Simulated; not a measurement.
**TiAl: a test of stability by relaxation**

Aim: for TiAl, break the symmetry and see whether a relaxation comes back.

Program: an electronic-structure code. Level of theory: DFT PBEsol, scalar-relativistic, plane waves, PAW. These are calculated values, not measurements.

1 further run of the same task is left out (set aside as unsound or not needed).

### Step 1. The structure to begin with

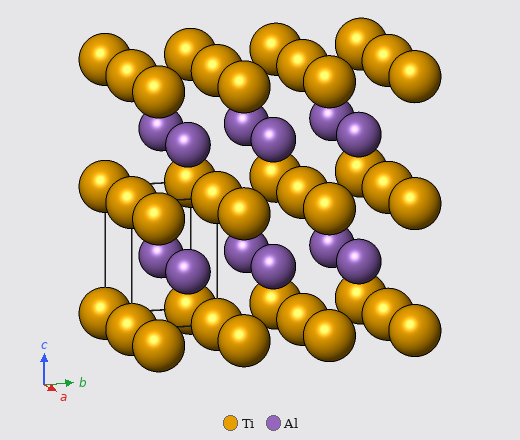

The starting structure, seen slightly off an axis (titanium amber, aluminium purple). 2×3×2 cells are drawn. Atoms on the faces are drawn again on the opposite ones.

Structure file:

```
Ti Al
1.0
     2.79516    0.00000    0.00000
     0.00000    2.79516    0.00000
     0.00000    0.00000    4.03874
Ti Al
1 1
Direct
  0.00000 0.00000 0.00000
  0.50000 0.50000 0.50000
```

It is the result of an earlier relaxation at this level (volume 15.78 Å³/atom; gap on the mesh: none (metal)).

### Step 2. The reference: the undisturbed cell on the scan's mesh

input.yaml reads:

```yaml
crystal:
  lattice:
    - [2.7951585985, 0.0, 0.0]
    - [0.0, 2.7951585985, 0.0]
    - [0.0, 0.0, 4.0387404749]
  atoms:
    - { symbol: Ti, position: [0.0, 0.0, 0.0] }
    - { symbol: Al, position: [0.5, 0.5, 0.5] }
basis:
  ecutwfc: 420
kpoints:
  mp_grid: { grid: [12, 12, 8] }
hamiltonian:
  xc: pbesol
scf:
  occupations: { method: gaussian, width: 0.15 }
output:
  forces: true
  stress: true
  eigenvalues: true
  write_density: true
  write_potential: true
  elf: true
  volumetric_format: npy
```

On the command line:

```bash
$ dft run input.yaml --threads 1 --pin off --max-ram 2560MiB --backend cpu --events-out ev --progress --plain --runs-dir out
```

What it wrote:

```text
Warning: RAYON_NUM_THREADS=1 ignored (pool sized by the plan → 1); use --threads N
Engine: dft, x86_64-unknown-linux-gnu
Pseudopotentials: kind: paw
Pseudopotential: Ti, paw, valence charge 12, recommended cutoff 420 eV (normal), Ti.paw
Pseudopotential: Al, paw, valence charge 3, recommended cutoff 420 eV (normal), Al.paw
Functional definition: PBEsol
  exchange = pbesol_x
  correlation = pbesol_c
Crystal: 2 atoms, lattice volume = 31.554 Å³
Basis set: ecut = 420 eV, 617 PW (Γ), exchange–correlation on 40×40×54 points (8 copies of the dense FFT grid, shifted against one another)
Bands: 12, of which v1, the nominal top of the filled ones, is band 8 counted from 1 (7 counted from 0)
Symmetry: 16 space group operations
Space group: P4/mmm (ITA 123), of the structure as read, at distance tolerance 3.2e-5 Å
k-points: 140 of 1152
Non-local potential: Ti, projectors of the file, l = 0: 3, l = 1: 2, l = 2: 3, l = 3: 1
Non-local potential: Al, projectors of the file, l = 0: 2, l = 1: 2, l = 2: 1
PAW form: soft (Blöchl's): semilocal exchange-correlation on the pseudo side does not see the compensation charge
PAW frozen core: Ti, regenerated for the run's functional, and the local potential with it (the file was generated under x = pbe(κ = 0.804, μ = 0.2195149727645171), c = pbe(β = 0.06672455060314922))
PAW frozen core: Al, regenerated for the run's functional, and the local potential with it (the file was generated under x = pbe(κ = 0.804, μ = 0.2195149727645171), c = pbe(β = 0.06672455060314922))
PAW one-centre angular grid: Ti, 590 points (default); XC on 64 Gauss nodes
PAW one-centre angular grid: Al, 110 points (default); XC on 64 Gauss nodes
Initial density: superposition of atomic densities (neutral atoms: chi_scale 0, normalization atom), corrected by the library's trained network
Initial wavefunctions: pseudopotential atomic-orbital guess
Functional: x = pbesol(κ = 0.804, μ = 0.12345679012345678), c = pbesol(β = 0.046)
SCF iter   1: F=—  HF=-2999.279216 eV  |F-HF|=—  |Δ(HF+E_count)|=         —  Δρ=4.30e-3  dr2=4.02e-3  ethr=1.77e-3  ⟨swp⟩=5.0  Hψ=8358  notcnv=0
preconditioner: auto → none  [metal: Δε(μ)=0.051 eV  Ē_g=5.423 eV  σ=0.150 eV  W_gap=0.19  n_scr=6 (ndim 8)  ℏωp=17.5 eV  f_vac=0.000  D(μ)=1.65/eV (n_scr^D=14)  sad-step TF]
SCF iter   2: F=—  HF=-2999.278041 eV  |F-HF|=—  |Δ(HF+E_count)|=   1.18e-3  Δρ=1.99e-3  dr2=1.30e-3  ethr=2.68e-5  ⟨swp⟩=1.8  Hψ=3333  notcnv=0
SCF iter   3: F=—  HF=-2999.277718 eV  |F-HF|=—  |Δ(HF+E_count)|=   3.24e-4  Δρ=3.20e-4  dr2=2.70e-5  ethr=8.65e-6  ⟨swp⟩=2.2  Hψ=2302  notcnv=0
SCF iter   4: F=—  HF=-2999.277749 eV  |F-HF|=—  |Δ(HF+E_count)|=   3.13e-5  Δρ=1.01e-4  dr2=2.96e-6  ethr=1.80e-7  ⟨swp⟩=2.2  Hψ=2307  notcnv=0
iter 5 did not close the SCF: its close was put off for the readings that it lacked (scf_convergence_deferred on its scf_iter line)
SCF iter   5: F=-2999.277749 eV  HF=-2999.277749 eV  |F-HF|=5.19e-9  |Δ(HF+E_count)|=   2.80e-7  Δρ=1.73e-5  dr2=5.54e-8  ethr=1.97e-8  ⟨swp⟩=1.4  Hψ=1796  notcnv=0
SCF iter   6: F=-2999.277749 eV  HF=-2999.277749 eV  |F-HF|=2.12e-10  |Δ(HF+E_count)|=   9.35e-9  Δρ=1.77e-6  dr2=3.64e-10  ethr=3.69e-10  ⟨swp⟩=5.0  Hψ=7936  notcnv=0
SCF 1 converged in 6 iterations: F = -2999.277749 eV  dr2 = 3.64e-10
SCF converged after 6 iterations
Free energy (F): -2999.277749 eV
Harris-Foulkes:  -2999.277749 eV  (|F-HF|=2.12e-10)
Internal energy: -2999.258818 eV  (E = F + TS)
E sigma→0 (E₀):  -2999.268283 eV
Entropy (-TS):   -0.018930 eV (-9.465 meV/atom)
Fermi energy:    11.234578 eV
--- Per-component energies (eV) ---
  E_band       = -159.311627
  E_kinetic    = 297.385970
  E_local      = -1064.773100  (includes V_loc(G=0)·N_el)
  E_nonlocal   = 20.561550
  E_hartree    = 457.152799
  E_xc         = -136.990952
  E_vxc        = -151.818590  (∫ρ·V_xc dr)
  E_paw        = -1477.923291  (= ΣΔE_a)
  E_vpaw       = -174.972896  (= ΣTr[D̂ρ^β])
  E_aug_tail   = 0.000116  (compensation charges beyond the density's cutoff)
  E_ewald      = -1094.830433
  E_core_change = 0.158523  (= ΣΔE_core)
  E_smearing   = -0.018930  (= −TS)
  E_closure    = 0.000000  (closes the sum)
  Σ components = -2999.277749   (vs F -2999.277749, Δ=0.00e0)
--- Forces (eV/Å), atoms counted from 1 ---
  atom   1  Ti    -0.00000000     0.00000000     0.00000000
  atom   2  Al     0.00000000    -0.00000000     0.00000000
  max |Σ_I F_I| component: 2.71e-31 eV/Å
--- Stress (GPa, compression-positive) ---
        0.121578       0.000000       0.000000
        0.000000       0.121578       0.000000
        0.000000       0.000000      -0.230713
  P = ⅓ Tr σ = 0.0041 GPa (0.041 kbar)
--- Band table (eV; the first three rows and the last of 140) ---
  k-point 0: bands = ["-45.0669", "-21.5727", "-21.1117", "-21.1117", "2.0989", "9.2995", "10.3607", "10.9031", "13.4811", "13.4811", "14.6485", "17.6065"]
  k-point 1: bands = ["-45.0668", "-21.5756", "-21.1116", "-21.1116", "2.2454", "8.7080", "10.3851", "11.1753", "13.4228", "13.4228", "14.6506", "18.0636"]
  k-point 2: bands = ["-45.0665", "-21.5826", "-21.1114", "-21.1114", "2.6622", "7.5758", "10.4453", "11.5389", "13.2903", "13.2903", "14.6555", "19.1526"]
  k-point 139: bands = ["-44.9350", "-21.5650", "-21.5650", "-21.4588", "8.6208", "8.9321", "8.9321", "13.1989", "13.4393", "13.9541", "15.5247", "15.5247"]
```

Wall time 4.5 s (1 thread of Intel Xeon Platinum 8259CL at 2.50GHz (Skylake/Cascade Lake), shared host); peak memory 0.4 GiB.

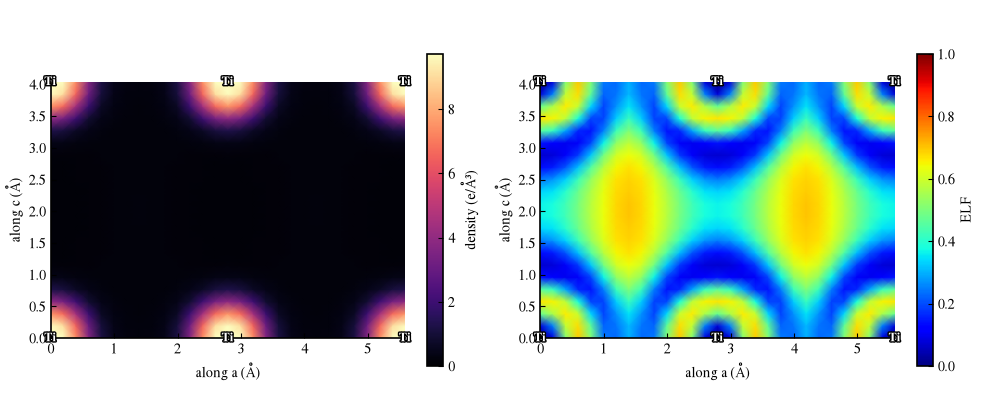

Density (left) and ELF (right) in a lattice plane of the grid's cell (edges 2.80 and 4.04 Å, at 0.000 of the third edge), which holds Ti. Only atoms in the plane are labelled. Both are smooth fields of the valence electrons: close to the nuclei they are not physical.

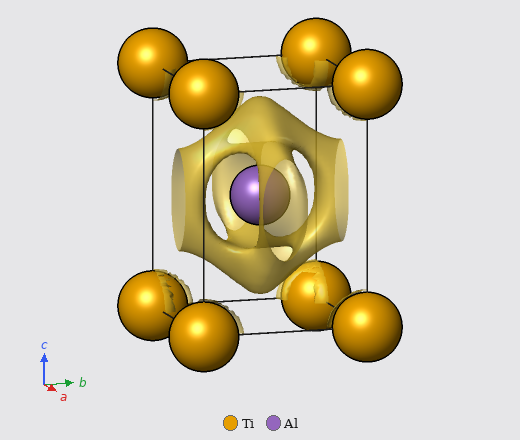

Surface of ELF = 0.64, drawn in one cell.

Maxima of ELF outside the ion cores: 0.77 beside Al, off the lines to its neighbours, 1.1 Å from Al; 0.70 on the Al–Al line, 1.4 Å from Al.

Reference values: F = -2999.2777 eV; pressure 0.00 GPa; largest force 0.000 eV/Å; gap on the mesh none (metal).

### Step 3. The disturbance

All atoms moved at random, sigma 0.05 Å a component, cell strained at random, sigma 0.1. Displacements in the unstrained cell, with the mean shift removed:

| atom | ux (Å) | uy (Å) | uz (Å) |
| --- | --- | --- | --- |
| Ti1 | 0.033 | 0.034 | -0.024 |
| Al2 | -0.033 | -0.034 | 0.024 |

Strain (xx, yy, zz, yz, xz, xy; engineering shear): (0.0538, 0.0135, -0.0561, 0.1145, -0.0754, 0.0428).

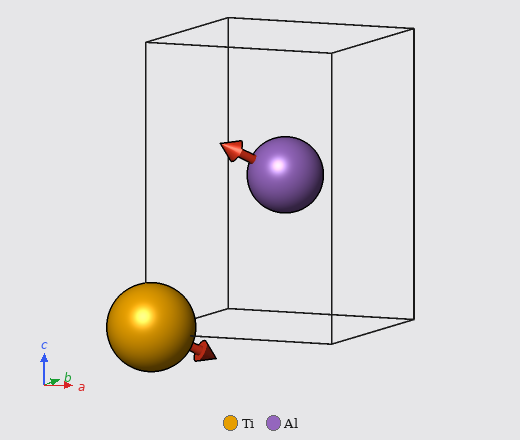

The displacements as arrows, enlarged. Each atom of the cell is drawn once.

### Step 4. The disturbed cell, one point

input.yaml reads:

```yaml
crystal:
  lattice:
    - [2.9456295707, 0.0598825864, -0.1054142394]
    - [0.0598825864, 2.8330262064, 0.159963501]
    - [-0.1523136309, 0.2311321677, 3.8121624033]
  atoms:
    - { symbol: Ti, position: [0.0117815015, 0.0123082478, -0.0059225052] }
    - { symbol: Al, position: [0.4882184985, 0.4876917522, 0.5059225052] }
basis:
  ecutwfc: 420
kpoints:
  mp_grid: { grid: [12, 12, 8] }
hamiltonian:
  xc: pbesol
scf:
  occupations: { method: gaussian, width: 0.15 }
output:
  forces: true
  stress: true
  eigenvalues: true
```

On the command line:

```bash
$ dft run input.yaml --threads 1 --pin off --max-ram 2560MiB --backend cpu --events-out ev --progress --plain --runs-dir out
```

What it wrote, shortened:

```text
Warning: RAYON_NUM_THREADS=1 ignored (pool sized by the plan → 1); use --threads N
[...]
[... 4 set-up lines as earlier in the session ...]
[...]
Crystal: 2 atoms, lattice volume = 31.642 Å³
[...]
  atom   1  Ti    -0.23877988    -0.42417624     0.37777297
  atom   2  Al     0.23877940     0.42417052    -0.37779105
[...]
--- Stress (GPa, compression-positive) ---
       -1.311145      -4.717914      10.864822
       -4.717915       2.060479     -14.747072
       10.864823     -14.747066       6.548894
  P = ⅓ Tr σ = 2.4327 GPa (24.327 kbar)
--- Band table (eV; the first three rows and the last of 580) ---
  k-point 0: bands = ["-45.0732", "-21.5734", "-21.2641", "-21.1509", "2.1514", "9.5326", "10.3364", "11.9965", "13.0043", "13.3371", "14.2953", "18.1363"]
[...]
```

It took 18 s on 1 thread of Intel Xeon Platinum 8259CL at 2.50GHz (Skylake/Cascade Lake), shared host; peak memory 0.62 GiB.

(Part 1 of 4 ends here.)
